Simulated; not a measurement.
# Cu₃Au: phonon dispersion

Auricupride (Cu₃Au, space group Pm3̄m, No. 221), with a = 3.783 Å. Frequencies computed with PBE from force constants that density-functional perturbation theory gave on 3 × 3 × 3 wavevectors (a plane-wave cutoff of 420 eV and 9 × 9 × 9 k-points), at the computed lattice constants.

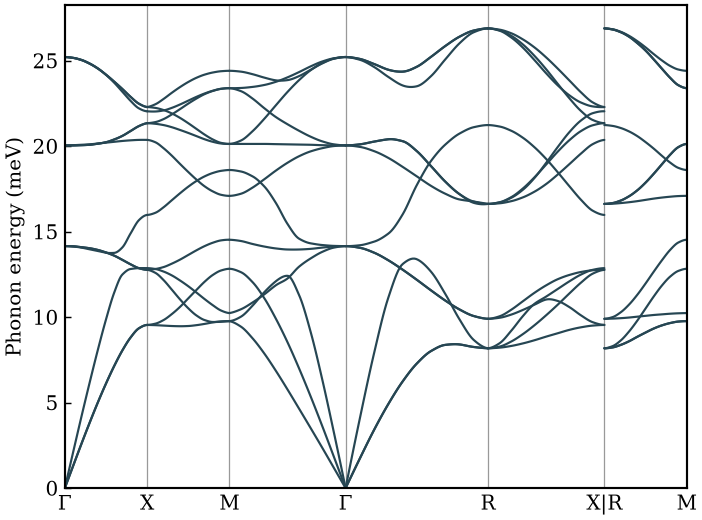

12 branches are drawn, three for each of the four atoms of the primitive cell. On the lines shown the spectrum ends at 26.9 meV, at R. Along Γ–X, for example, the two lowest branches coincide: they are the transverse acoustic pair, which reaches 9.5 meV at X. The slopes of the acoustic branches next to Γ give speeds of sound towards X of 2.4 km/s for the two transverse waves and 3.8 km/s for the longitudinal one.

Measured cost: 13 min on 4 threads of Intel Xeon Platinum 8488C (Sapphire Rapids), shared host (DFPT phonons and electron-phonon coupling, PBE, Cu3Au, 4 atoms, k-mesh 9×9×9, cutoff 420 eV, q-mesh 3×3×3, dense mesh 12×12×12).
